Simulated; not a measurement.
# How the field shapes the ¹¹⁵In line of InF₃

InF₃, trigonal, space group R3̄c (No. 167). The field gradients at the nuclei come from a PBEsol calculation by the program. ¹¹⁵In has spin 9/2. Drawn is its central transition under fast spinning, to second order in the quadrupolar coupling, with 1.1 ppm of broadening; dotted lines mark the isotropic shift.

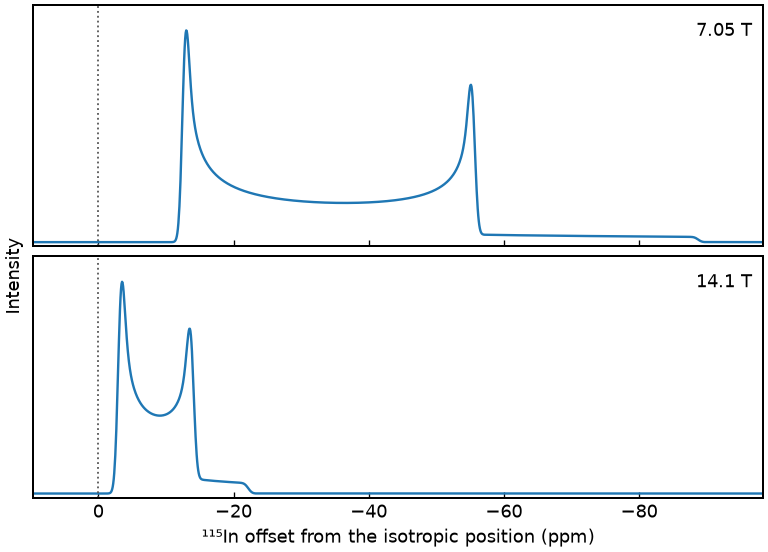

| site | neighbours | atoms in the computed cell | C_Q (MHz) | η |
| --- | --- | --- | --- | --- |
| In | six F at 2.08 Å | 2 | 10.58 | 0.00 |

One site gives one such line: its steps and horns come from crystallites in all orientations, not from several sites. The second-order effect pulls the line to the right of its isotropic position, the centre of gravity of In by 35.5 ppm at 7.05 T and by 8.9 ppm at 14.1 T. In ppm it falls with the square of the field, so the line also narrows by the same factor, 4.0.

Measured cost: 1.7 s on 4 threads of Arm Neoverse V2, shared host (SCF and fields at the nuclei, PBEsol, InF3, 8 atoms, k-mesh 5×5×5, cutoff 420 eV).
